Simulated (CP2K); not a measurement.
# H2CO (formaldehyde) at PBE0/TZV2P-MOLOPT-PBE0-GTH (core potential)

Aim: the vertical ionisation energy of H2CO (formaldehyde) at PBE0/TZV2P-MOLOPT-PBE0-GTH (core potential), from 2 runs. 

Program for the calculation: CP2K 2026.2.

2 further runs of the same task are left out: 2 set aside as unsound or not needed.

**Experimental background.**

From NIST CCCBDB, for the gas: vertical ionisation energy 10.88 eV; dipole moment 2.33 D.

How close the calculation comes is told below.

### Step 1. The molecule

H2CO has 4 atoms, charge 0, and is taken as a singlet. SMILES: `C=O`. The coordinates come from a PBE0-D4/def2-TZVP relaxation.

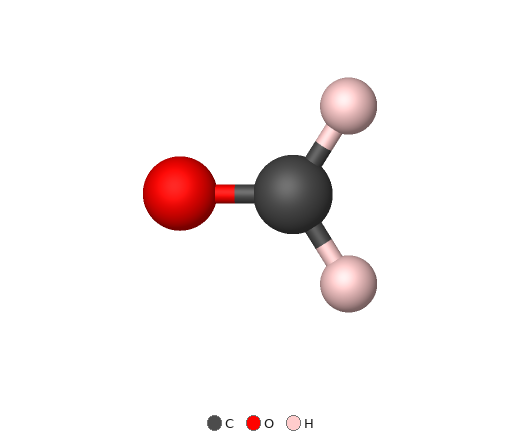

The structure, seen from a chosen angle (carbon dark grey, oxygen red, hydrogen pink).

### Step 2. The energy at PBE0/TZV2P-MOLOPT-PBE0-GTH (core potential)

run.inp

```
&GLOBAL
 PROJECT_NAME run
 RUN_TYPE ENERGY
 PRINT_LEVEL MEDIUM
&END GLOBAL
&FORCE_EVAL
 METHOD QS
 &DFT
  BASIS_SET_FILE_NAME BASIS_MOLOPT_UZH
  BASIS_SET_FILE_NAME BASIS_ADMM_UZH
  POTENTIAL_FILE_NAME POTENTIAL_UZH
  # Quickstep
  &QS
   METHOD GPW
   EPS_DEFAULT 1.0E-10
  &END QS
  &MGRID
   CUTOFF 400
   REL_CUTOFF 50
   NGRIDS 4
  &END MGRID
  &POISSON
   PERIODIC NONE
   POISSON_SOLVER MULTIPOLE
  &END POISSON
  &SCF
   SCF_GUESS ATOMIC
   EPS_SCF 1.0E-06
   MAX_SCF 100
   ADDED_MOS 5
   &DIAGONALIZATION
    ALGORITHM STANDARD
   &END DIAGONALIZATION
   &MIXING
    METHOD DIRECT_P_MIXING
    ALPHA 0.4
   &END MIXING
  &END SCF
  # exchange and correlation
  &XC
   &XC_FUNCTIONAL
    &PBE
     SCALE_X 0.75
     SCALE_C 1.0
    &END PBE
   &END XC_FUNCTIONAL
   &HF
    FRACTION 0.25
    &SCREENING
     EPS_SCHWARZ 1.0E-09
    &END SCREENING
    &MEMORY
     MAX_MEMORY 1050
    &END MEMORY
   &END HF
  &END XC
  &AUXILIARY_DENSITY_MATRIX_METHOD
   ADMM_TYPE ADMMS
   EXCH_CORRECTION_FUNC PBEX
  &END AUXILIARY_DENSITY_MATRIX_METHOD
  # extra output
  &PRINT
   &MOMENTS
    PERIODIC F
    REFERENCE COM
    MAX_MOMENT 1
   &END MOMENTS
   &MO ON
    ENERGIES T
    OCCUPATION_NUMBERS T
    NDIGITS 6
    &EACH
     QS_SCF 0
    &END EACH
    ADD_LAST NUMERIC
   &END MO
   &HIRSHFELD OFF
   &END HIRSHFELD
  &END PRINT
 &END DFT
 # atoms, cell and kinds
 &SUBSYS
  # vacuum box
  &CELL
   ABC 8.2 8.7 8.6
   PERIODIC NONE
  &END CELL
  &COORD
   C     -0.002800    -0.002200    -0.003300
   O      0.692000     0.544400     0.801300
   H     -0.544800     0.559700    -0.790500
   H     -0.144300    -1.101900    -0.007500
  &END COORD
  &TOPOLOGY
   &CENTER_COORDINATES
   &END CENTER_COORDINATES
  &END TOPOLOGY
  &KIND C
   BASIS_SET ORB TZV2P-MOLOPT-PBE0-GTH-q4
   BASIS_SET AUX_FIT admm-tzp-q4
   POTENTIAL GTH-PBE0-q4
  &END KIND
  &KIND O
   BASIS_SET ORB TZV2P-MOLOPT-PBE0-GTH-q6
   BASIS_SET AUX_FIT admm-tzp-q6
   POTENTIAL GTH-PBE0-q6
  &END KIND
  &KIND H
   BASIS_SET ORB TZV2P-MOLOPT-PBE0-GTH-q1
   BASIS_SET AUX_FIT admm-tzp-q1
   POTENTIAL GTH-PBE0-q1
  &END KIND
 &END SUBSYS
&END FORCE_EVAL
```

Started as:

```sh
$ OMP_NUM_THREADS=1 cp2k.psmp -i run.inp -o run.out
```

The log of the run, shortened:

```text
CP2K| version string:                                       CP2K version 2026.2
[...]
 GLOBAL| Method name                                                        CP2K
[...]
 GLOBAL| Run type                                                         ENERGY
[...]
 DFT| Spin restricted Kohn-Sham (RKS) calculation                            RKS
 DFT| Multiplicity                                                             1
[...]
 DFT| Charge                                                                   0
[...]
 FUNCTIONAL| PBE:
 QS| Method:                                                                 GPW
[...]
 QS| Density cutoff [a.u.]:                                                200.0
[...]
 QS| Relative density cutoff [a.u.]:                                        25.0
[...]
                             - Atoms:                                          4
[...]
                             - Spherical basis functions:                     86
[...]
 Number of electrons:                                                         12
[...]
     1 P_Mix/Diag. 0.40E+00    2.1     3.05334978       -20.7299557386 -2.07E+01
[...]
    16 DIIS/Diag.  0.19E-06    1.3     0.00000020       -22.8536713931 -1.22E-12
  *** SCF run converged in    16 steps ***
[...]
  Overlap energy of the core charge distribution:               0.00000123708969
  Self energy of the core charge distribution:                -57.24642269536899
  Core Hamiltonian energy:                                     16.85327651236771
  Hartree energy:                                              23.42483831267826
  Exchange-correlation energy:                                 -4.52929100132954
  Hartree-Fock Exchange energy:                                -1.35607375852567
  Total energy:                                               -22.85367139308854
[...]
                     Mulliken Population Analysis
 #  Atom  Element  Kind  Atomic population                           Net charge
       1     C        1          3.929877                              0.070123
       2     O        2          6.170357                             -0.170357
       3     H        3          0.950037                              0.049963
       4     H        3          0.949729                              0.050271
 # Total charge                             12.000000                 -0.000000
[...]
  Dipole moment [Debye]
    X= -0.1395269E+01 Y= -0.1097689E+01 Z= -0.1612345E+01  Total=      2.3981980
 ENERGY| Total FORCE_EVAL ( QS ) energy [hartree]            -22.853671393088543
[...]
```

It took 23 s on 1 thread of Arm Neoverse V1, shared host; peak memory 0.63 GiB.

### Step 3. The doublet cation

run.inp

```
&FORCE_EVAL
  METHOD Quickstep
  &DFT
    BASIS_SET_FILE_NAME BASIS_MOLOPT_UZH
    BASIS_SET_FILE_NAME BASIS_ADMM_UZH
    POTENTIAL_FILE_NAME POTENTIAL_UZH
    CHARGE 1
    MULTIPLICITY 2
    UKS T
    &QS
      METHOD GPW
      EPS_DEFAULT 1.0E-10
    &END QS
    &MGRID
      CUTOFF 400
      REL_CUTOFF 50
      NGRIDS 4
    &END MGRID
    &POISSON
      PERIODIC NONE
      POISSON_SOLVER MULTIPOLE
    &END POISSON
    &SCF
      SCF_GUESS ATOMIC
      EPS_SCF 1.0E-06
      MAX_SCF 40
      &OT ON
        MINIMIZER DIIS
        PRECONDITIONER FULL_ALL
      &END OT
      &OUTER_SCF
        EPS_SCF 1.0E-06
        MAX_SCF 10
      &END OUTER_SCF
    &END SCF
    &XC
      &XC_FUNCTIONAL
        &PBE
          SCALE_X 0.75
          SCALE_C 1.0
        &END PBE
      &END XC_FUNCTIONAL
      &HF
        FRACTION 0.25
        &SCREENING
          EPS_SCHWARZ 1.0E-09
          SCREEN_ON_INITIAL_P F
        &END SCREENING
        &INTERACTION_POTENTIAL
          POTENTIAL_TYPE COULOMB
        &END INTERACTION_POTENTIAL
        &MEMORY
          MAX_MEMORY 1050
        &END MEMORY
      &END HF
    &END XC
    &AUXILIARY_DENSITY_MATRIX_METHOD
      ADMM_TYPE ADMMS
      EXCH_CORRECTION_FUNC PBEX
    &END AUXILIARY_DENSITY_MATRIX_METHOD
    &PRINT
      &MOMENTS
        PERIODIC F
        REFERENCE COM
        MAX_MOMENT 1
      &END MOMENTS
      &MO_CUBES
        NLUMO 3
        NHOMO -1
        WRITE_CUBE F
      &END MO_CUBES
      &HIRSHFELD OFF
      &END HIRSHFELD
    &END PRINT
  &END DFT
  &SUBSYS
    &CELL
      ABC [angstrom] 8.2 8.7 8.6
      PERIODIC NONE
    &END CELL
    &COORD
      C     -0.002800    -0.002200    -0.003300
      O      0.692000     0.544400     0.801300
      H     -0.544800     0.559700    -0.790500
      H     -0.144300    -1.101900    -0.007500
    &END COORD
    &TOPOLOGY
      &CENTER_COORDINATES
      &END CENTER_COORDINATES
    &END TOPOLOGY
    &KIND C
      BASIS_SET ORB TZV2P-MOLOPT-PBE0-GTH-q4
      BASIS_SET AUX_FIT admm-tzp-q4
      POTENTIAL GTH-PBE0-q4
    &END KIND
    &KIND O
      BASIS_SET ORB TZV2P-MOLOPT-PBE0-GTH-q6
      BASIS_SET AUX_FIT admm-tzp-q6
      POTENTIAL GTH-PBE0-q6
    &END KIND
    &KIND H
      BASIS_SET ORB TZV2P-MOLOPT-PBE0-GTH-q1
      BASIS_SET AUX_FIT admm-tzp-q1
      POTENTIAL GTH-PBE0-q1
    &END KIND
  &END SUBSYS
&END FORCE_EVAL
&GLOBAL
  PROJECT_NAME run
  RUN_TYPE ENERGY
  PRINT_LEVEL MEDIUM
&END GLOBAL
```

Started as:

```sh
$ OMP_NUM_THREADS=1 cp2k.psmp -i run.inp -o run.out
```

The log of the run, shortened:

```text
CP2K| version string:                                       CP2K version 2026.2
[...]
 GLOBAL| Method name                                                        CP2K
[...]
 GLOBAL| Run type                                                         ENERGY
[...]
 DFT| Spin unrestricted (spin-polarized) Kohn-Sham calculation               UKS
 DFT| Multiplicity                                                             2
[...]
 DFT| Charge                                                                   1
[...]
 FUNCTIONAL| PBE:
 QS| Method:                                                                 GPW
[...]
 QS| Density cutoff [a.u.]:                                                200.0
[...]
 QS| Relative density cutoff [a.u.]:                                        25.0
[...]
                             - Atoms:                                          4
[...]
                             - Spherical basis functions:                     86
[...]
 Number of electrons:                                                          6
[...]
     1 OT DIIS     0.15E+00    4.0     0.13451262       -19.9883098174 -2.00E+01
[...]
    24 OT DIIS     0.15E+00    3.3     0.00000064       -22.4609580396 -3.89E-10
  *** SCF run converged in    24 steps ***
[...]
  Overlap energy of the core charge distribution:               0.00000123708969
  Self energy of the core charge distribution:                -57.24642269536899
  Core Hamiltonian energy:                                     16.34846914053870
  Hartree energy:                                              23.95823420837297
  Exchange-correlation energy:                                 -4.24753608753066
  Hartree-Fock Exchange energy:                                -1.27370384267855
  Total energy:                                               -22.46095803957684
[...]
  Dipole moment [Debye]
    X= -0.2006262E+01 Y= -0.1576897E+01 Z= -0.2321597E+01  Total=      3.4498559
[...]
 WARNING : did not converge in ot_eigensolver
 number of iterations          299  exceeded maximum
 current gradient / target gradient   1.1527014826483799E-003  /    1.0000000000000001E-005
[...]
 WARNING : did not converge in ot_eigensolver
 number of iterations          299  exceeded maximum
 current gradient / target gradient   1.4435170930800767E-003  /    1.0000000000000001E-005
[...]
 HOMO - LUMO gap [eV] :    7.834455
 ENERGY| Total FORCE_EVAL ( QS ) energy [hartree]            -22.460958039576845
[...]
```

Wall time 84 s (1 thread of Arm Neoverse V1, shared host); peak memory 0.82 GiB.

### Step 4. Outcome

At PBE0/TZV2P-MOLOPT-PBE0-GTH (core potential):

| quantity | value |
| --- | --- |
| singlet H2CO: total energy | -22.85367 Eh |
| singlet H2CO: dipole moment | 2.40 D |
| singlet H2CO: HOMO energy | -7.75 eV |
| singlet H2CO: LUMO energy | -1.28 eV |
| singlet H2CO: HOMO–LUMO gap | 6.47 eV |
| doublet cation: total energy | -22.46096 Eh |
| doublet cation: HOMO energy (highest over α and β) | -19.26 eV |
| doublet cation: LUMO energy (lowest over α and β) | -13.57 eV |
| doublet cation: ⟨S²⟩ | 0.760 |
| vertical ionisation energy (to the doublet cation) | 10.686 eV |

What this shows: The vertical ionisation energy comes to 10.69 eV (1031 kJ/mol). −ε(HOMO) before ionisation, 7.75 eV, is 2.94 eV below this ionisation energy. The measured vertical value is 10.88 eV (NIST CCCBDB): this level is 0.19 eV (1.8 %) too low. At PBE0/TZV2P-MOLOPT-PBE0-GTH: Experiment gives 2.33 D for the dipole moment (NIST CCCBDB), so the computed value is 0.07 D (2.9 %) too high.
